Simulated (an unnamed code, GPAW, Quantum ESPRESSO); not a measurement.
# Monolayer T-NiO2: surface electronic structure, part 2 of 7

How far below the vacuum do the levels of monolayer T-NiO2 lie, and where along the normal do they sit?

unnamed code, Quantum ESPRESSO 7.5 and GPAW 26.7.0; DFT, LDA+U, plane-wave PAW, default files, scalar-relativistic (the session's first sound run).

So far. Step 2 (The crystal that the slab is cut from): The starting moments died away, so the state found is non-magnetic.

**3. Relaxing the atoms**

System of this step: NiO2. The cell holds 3 atoms: 2 O and 1 Ni. Cell: a = 2.799 Å, b = 2.799 Å, c = 16.903 Å, α = 90.0°, β = 90.0°, γ = 120.0°. It derives from NiO2. How the cell was made: sheets cut from a layered crystal; 1 sheet. Regions: L1, 1 atom (1 O); L2, 1 atom (1 Ni); L3, 1 atom (1 O). Vacuum lies along c.

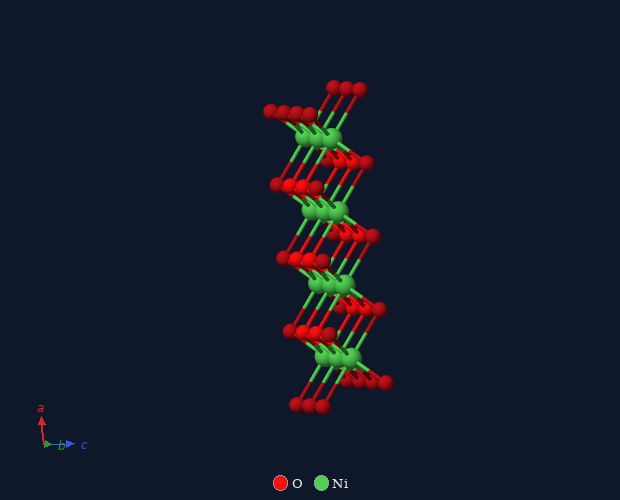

The cell of this step (oxygen red, nickel green). 3×2×1 cells are drawn. Some periodic images of atoms are drawn too.

Levels and vacuum steps follow bond lengths, so the atoms are relaxed first. A dispersion term is on. Its parameters are those fitted for PBE, a rough choice beside LDA, which binds strongly by itself.

input.yaml reads:

```yaml
crystal:
  lattice:
    - [2.798781865, 0.0, 0.0]
    - [-1.399390933, 2.423816195, 0.0]
    - [0.0, 0.0, 16.9030887013]
  atoms:
    - { symbol: O, position: [0.666666667, 0.333333333, 0.556294111] }
    - { symbol: Ni, position: [0.0, 0.0, 0.5], spin: 1.0 }
    - { symbol: O, position: [0.333333333, 0.666666667, 0.443705889] }
magnetization:
  spin_polarized: true
kpoints:
  mp_grid: { grid: [12, 12, 1] }
scf:
  occupations: { method: fermi_dirac, width: 0.02 }
  n_extra_bands: 8
hamiltonian:
  xc: lda
  pseudopotentials: { kind: paw }
  dispersion: d3bj
  hubbard: [{ species: Ni, l: d, u_eff: 6.2 }]
output:
  forces: true
  write_potential: true
  volumetric_format: []
relax:
  f_tol: 0.03
  max_steps: 45
```

Command:

```
$ dft run input.yaml --threads 4 --pin off --max-ram 12288MiB --backend cpu --events-out ev --progress --plain --runs-dir out
```

Numbers of over 12 decimals in the logs are rounded to 6 here.

Output:

```text
Warning: the engine holds no damping parameters fitted to this dispersion correction and functional, so the run takes those fitted to pbe (hamiltonian.dispersion, under Limitations)
[...]
Crystal: 3 atoms, lattice volume = 114.666 Å³
Basis set: ecut = 420 eV, 2253 PW (Γ)
Bands: 23, of which v1, the nominal top of the filled ones, is band 15 counted from 1 (14 counted from 0)
Symmetry: 12 space group operations
[...]
k-points: 19 of 144
[...]
Starting moments: Σ|m| = 1 μB on 1 of 3 sites
[...]
SCF iter   1: F=—  HF=-6876.968764 eV  |F-HF|=—  |Δ(HF+E_count)|=         —  Δρ=4.66e-2 (↑4.66e-2 ↓3.88e-2)  dr2=2.36e0  dr2_m=8.43e-1  M=0.000 μB ∫|m|=0.676 μB  β_m=0.30  ethr=3.10e-3  ⟨swp⟩=7.1  Hψ=4824  notcnv=0  defer=1
[...]
SCF iter  20: F=-6877.975814 eV  HF=-6877.975814 eV  |F-HF|=2.64e-8  |Δ(HF+E_count)|=   8.10e-8  Δρ=3.58e-6 (↑3.22e-6 ↓3.58e-6)  dr2=2.17e-8  dr2_m=1.91e-9  M=0.000 μB ∫|m|=0.000 μB  ethr=1.58e-10  ⟨swp⟩=7.7  Hψ=5736  notcnv=0
[...]
SCF 1 converged in 20 iterations: F = -6877.975814 eV  dr2 = 2.17e-8
[...]
relax step   1: F+E_penalty+E_count = -6877.97581423 eV  Δ(F+E_penalty+E_count) = +0.000e0 eV  max|allowed force component| = 7.503e-1 eV/Å  Δτ_max = 0.0000 Å  (20 SCF iters, dr2 threshold 2.25e-5 eV, accepted)
[...]
Starting moments: Σ|m| = 1 μB on 1 of 3 sites; this step starts from the density that it was given
[...]
iter 1 solved again at ethr=2.49e-5 eV; its pass at ethr=3.10e-3 eV (dr2=7.47e-3 eV) is discarded
[...]
SCF iter   5: F=-6877.998033 eV  HF=-6877.998034 eV  |F-HF|=3.94e-7  |Δ(HF+E_count)|=   2.79e-5  Δρ=2.97e-5 (↑2.97e-5 ↓2.94e-5)  dr2=1.46e-6  dr2_m=5.55e-10  M=0.000 μB ∫|m|=0.000 μB  ethr=1.17e-7  ⟨swp⟩=12.1  Hψ=7370  notcnv=0
the starting moments were not kept: the SCF closed with an absolute magnetisation of 1.9e-4 μB, where they sum to 1 μB in size (1 site). That is at most 0.1 of that sum. Measured as dr2_m measures the in/out step, that magnetisation stands 3.3e-8 eV from none, at or under the dr2_threshold of 3.5e-5 eV: it is no larger than a step whose dr2_m would equal this threshold.
SCF 2 converged in 5 iterations: F = -6877.998033 eV  dr2 = 1.46e-6
relax step   2: F+E_penalty+E_count = -6877.99803341 eV  Δ(F+E_penalty+E_count) = -2.222e-2 eV  max|allowed force component| = 4.034e-1 eV/Å  Δτ_max = 0.0192 Å  (5 SCF iters, dr2 threshold 3.52e-5 eV, accepted)
SCF iter   1: F=—  HF=-6878.008133 eV  |F-HF|=—  |Δ(HF+E_count)|=         —  Δρ=1.80e-3 (↑1.80e-3 ↓1.80e-3)  dr2=7.88e-3  dr2_m=6.79e-10  M=0.000 μB ∫|m|=0.000 μB  β_m=0.30  ethr=2.73e-4  ⟨swp⟩=4.5  Hψ=2305  notcnv=0  defer=76
[...]
SCF iter   6: F=-6878.006734 eV  HF=-6878.006734 eV  |F-HF|=9.90e-8  |Δ(HF+E_count)|=   3.66e-7  Δρ=1.24e-5 (↑1.17e-5 ↓1.24e-5)  dr2=2.70e-7  dr2_m=2.11e-10  M=0.000 μB ∫|m|=0.000 μB  ethr=3.39e-8  ⟨swp⟩=11.8  Hψ=6193  notcnv=0
[...]
SCF 3 converged in 6 iterations: F = -6878.006734 eV  dr2 = 2.70e-7
relax step   3: F+E_penalty+E_count = -6878.00673366 eV  Δ(F+E_penalty+E_count) = -8.700e-3 eV  max|allowed force component| = 2.897e-2 eV/Å  Δτ_max = 0.0200 Å  (6 SCF iters, dr2 threshold 1.02e-5 eV, accepted)
[...]
SCF iter   8: F=-6878.006734 eV  HF=-6878.006734 eV  |F-HF|=2.09e-11  |Δ(HF+E_count)|=  2.63e-10  Δρ=1.43e-7 (↑1.43e-7 ↓1.10e-7)  dr2=3.47e-11  dr2_m=5.12e-12  M=0.000 μB ∫|m|=0.000 μB  ethr=1.00e-12  ⟨swp⟩=5.9  Hψ=4508  notcnv=0
[...]
SCF 4 converged in 8 iterations: F = -6878.006734 eV  dr2 = 3.47e-11
relax step   4: F+E_penalty+E_count = -6878.00673387 eV  Δ(F+E_penalty+E_count) = -2.092e-7 eV  max|allowed force component| = 2.901e-2 eV/Å  Δτ_max = 0.0000 Å  (8 SCF iters, accepted)
NSCF: frozen V_eff on 19 k-points
the band table was solved once a step of the walk had ended and its energy, with any forces and stress, was formed, with the checks that follow a solve (5403 applications of the Hamiltonian). They found nothing against the state; the energy, forces and stress were not computed again (output.eigenvalues in the input reference)
WARN: The output density's exchange-correlation potential varies sharply where the density is thin. Do not read a vacuum level from v_tot or v_xc, or from such a field of the output density. On a cell that repeats whose density bears no net charge and no dipole along the vacuum's axis use v_es (v_loc + v_h of the components); under efield.dipole_correction with no amplitude use v_es + v_field, which holds any externa [...]
SCF converged after 8 iterations
Magnetization: 0.0000 μB (15.0000 up, 15.0000 down)
Absolute magnetization: 0.0000 μB (∫|ρ↑−ρ↓|, with the PAW one-centre terms)
[...]
Per-site moments (μB) at R_I (Å): [(3.7127227113675483e-6, 0.765451), (-8.04777105522705e-6, 0.765451), (3.7127227113111922e-6, 0.765451)]
Free energy (F): -6878.006734 eV
[...]
Internal energy: -6878.006734 eV  (E = F + TS)
E sigma→0 (E₀):  -6878.006734 eV
Fermi energy:    -3.917247 eV
[...]
--- Forces (eV/Å), atoms counted from 1 ---
  atom   1  O      0.00000000     0.00000000    -0.02900767
  atom   2  Ni    -0.00000000    -0.00000000     0.00000000
  atom   3  O     -0.00000000    -0.00000000     0.02900767
  max |Σ_I F_I| component: 2.78e-17 eV/Å
--- Band table (eV; the first three rows and the last of 38) ---
  k-point 0 ↑: bands = [... 11 lower, -5.5242, -5.4846, -5.2353, -5.2353, -1.8128, -1.8128, 3.2448, 3.8408, ... 4 higher]
  k-point 1 ↑: bands = [... 11 lower, -5.8172, -5.3731, -5.2459, -5.1732, -2.0489, -1.8580, 3.4735, 4.0054, ... 4 higher]
  k-point 2 ↑: bands = [... 11 lower, -6.3717, -5.3374, -5.2719, -5.0220, -2.6013, -1.9486, 4.0925, 4.4862, ... 4 higher]
  k-point 18 ↓: bands = [... 11 lower, -8.0231, -6.9298, -6.0659, -6.0659, -2.5886, -2.5886, 10.0865, 10.2595, ... 4 higher]
Occupation matrices written to <dir>
--- The result so far, ahead of a search for a lower minimum behind the relaxation; the run's own can be another ---
--- Relaxed structure (4 steps of the walk, 4 accepted, 0 SCFs on fresh bases) ---
  F+E_penalty+E_count = -6878.00673387 eV   max|allowed force component| = 2.901e-2 eV/Å
  atoms:
    - { symbol: O, position: [0.666667, 0.333333, 0.553974] }
    - { symbol: Ni, position: [0, 0, 0.5] }
    - { symbol: O, position: [0.333333, 0.666667, 0.446026] }
--- Search for a lower minimum behind the relaxation: the rows below count on from the relaxation's ---
SCF iter   1: F=—  HF=-6877.063388 eV  |F-HF|=—  |Δ(HF+E_count)|=         —  Δρ=4.77e-2 (↑4.77e-2 ↓3.92e-2)  dr2=2.66e0  dr2_m=8.09e-1  M=0.000 μB ∫|m|=0.643 μB  β_m=0.30  ethr=3.10e-3  ⟨swp⟩=7.1  Hψ=4913  notcnv=0
[...]
SCF iter  21: F=-6878.006734 eV  HF=-6878.006734 eV  |F-HF|=2.73e-12  |Δ(HF+E_count)|=  2.12e-10  Δρ=1.41e-7 (↑6.66e-8 ↓1.41e-7)  dr2=2.95e-11  dr2_m=1.73e-12  M=0.000 μB ∫|m|=0.000 μB  ethr=2.89e-12  ⟨swp⟩=1.5  Hψ=2268  notcnv=0
SCF 1 converged in 21 iterations: F = -6878.006734 eV  dr2 = 2.95e-11
SCF converged after 8 iterations
Magnetization: 0.0000 μB (15.0000 up, 15.0000 down)
Absolute magnetization: 0.0000 μB (∫|ρ↑−ρ↓|, with the PAW one-centre terms)
[...]
Per-site moments (μB) at R_I (Å): [(3.7127227113675483e-6, 0.765451), (-8.04777105522705e-6, 0.765451), (3.7127227113111922e-6, 0.765451)]
Free energy (F): -6878.006734 eV
[...]
Internal energy: -6878.006734 eV  (E = F + TS)
E sigma→0 (E₀):  -6878.006734 eV
Fermi energy:    -3.917247 eV
[...]
--- Forces (eV/Å), atoms counted from 1 ---
  atom   1  O      0.00000000     0.00000000    -0.02900767
  atom   2  Ni    -0.00000000    -0.00000000     0.00000000
  atom   3  O     -0.00000000    -0.00000000     0.02900767
  max |Σ_I F_I| component: 2.78e-17 eV/Å
--- Band table (eV; the first three rows and the last of 38) ---
  k-point 0 ↑: bands = [... 11 lower, -5.5242, -5.4846, -5.2353, -5.2353, -1.8128, -1.8128, 3.2448, 3.8408, ... 4 higher]
  k-point 1 ↑: bands = [... 11 lower, -5.8172, -5.3731, -5.2459, -5.1732, -2.0489, -1.8580, 3.4735, 4.0054, ... 4 higher]
  k-point 2 ↑: bands = [... 11 lower, -6.3717, -5.3374, -5.2719, -5.0220, -2.6013, -1.9486, 4.0925, 4.4862, ... 4 higher]
  k-point 18 ↓: bands = [... 11 lower, -8.0231, -6.9298, -6.0659, -6.0659, -2.5886, -2.5886, 10.0865, 10.2595, ... 4 higher]
--- Relaxed structure (4 steps of the walk, 4 accepted, 0 SCFs on fresh bases) ---
  F+E_penalty+E_count = -6878.00673387 eV   max|allowed force component| = 2.901e-2 eV/Å
  atoms:
    - { symbol: O, position: [0.666667, 0.333333, 0.553974] }
    - { symbol: Ni, position: [0, 0, 0.5] }
    - { symbol: O, position: [0.333333, 0.666667, 0.446026] }
```

Run time: 14 s. Hardware: 4 threads of Intel Xeon Platinum 8259CL at 2.50GHz (Skylake/Cascade Lake), shared host; peak memory 0.67 GiB.

The steps of the relaxation:

| step | energy less that of the first step (eV) | largest force component (eV/Å) |
| --- | --- | --- |
| 1 | 0.0000 | 0.7503 |
| 2 | -0.0222 | 0.4034 |
| 3 | -0.0309 | 0.0290 |
| 4 | -0.0309 | 0.0290 |
| 4 | -0.0309 | 0.0290 |

The run keeps the 12 symmetry operations that it works with, so distortions that break them were not tested.

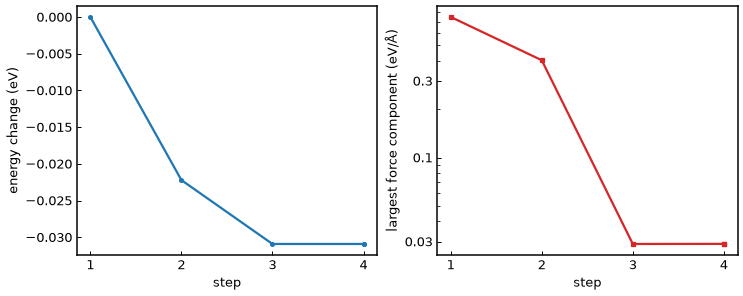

Energy and largest force along the relaxation.

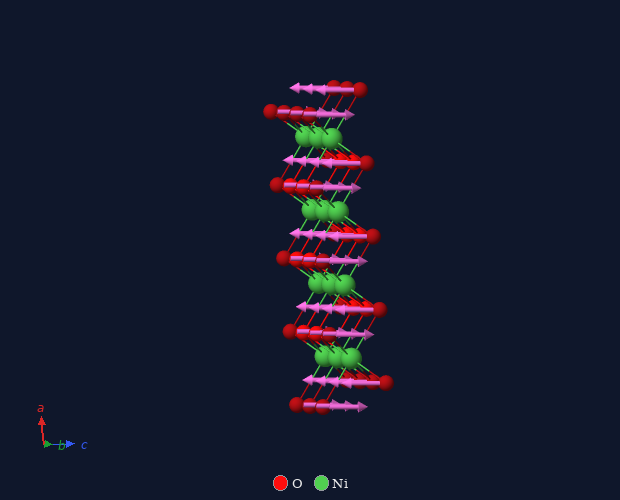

Displacements in the relaxation, exaggerated; the longest in the cell stands for 0.04 Å. 3×2×1 cells are drawn. Some periodic images of atoms are drawn too.

The atoms that moved most (Å):

| atom | dx | dy | dz | length |
| --- | --- | --- | --- | --- |
| O1 | 0.000 | 0.000 | -0.039 | 0.039 |
| O3 | 0.000 | 0.000 | 0.039 | 0.039 |

Final coordinates:

```xyz
3
Lattice="2.7988 0.0000 0.0000 -1.3994 2.4238 0.0000 0.0000 0.0000 16.9031" Properties=species:S:1:pos:R:3
O     1.3994    0.8079    9.3639
Ni    0.0000    0.0000    8.4515
O     0.0000    1.6159    7.5392
```

Numbers from this step:

```yaml
free_energy: -6878.0067 eV
fermi_energy: -3.917 eV
gap_on_the_k_mesh: 1.808 eV
ionisation_potential_upper_face: 8.953 eV
upper_vacuum_level_less_the_lowest_empty_level_kohn_sham_affinity: 7.144 eV
ionisation_potential_lower_face: 8.953 eV
```

The relaxation ends 10 meV an atom lower, with a largest force component of 0.029 eV/Å. No moment survives the cycle: this start ends non-magnetic.

[end of part 2 of 7]

[Logs are printed without paths, hosts, clocks, repeated set-up lines and the standing remarks that a program may print on its own settings, such as how far it seeks lower states.]

[Hosts, paths, dates, database ids (printed as entryN), source tags and the programs' standing remarks are cut or masked in the printed files.]

[Maps of the electrostatic potential energy from the unnamed code leave out the sawtooth potential of an applied field or a dipole correction, so their vacuum need not be flat; work functions include it.]
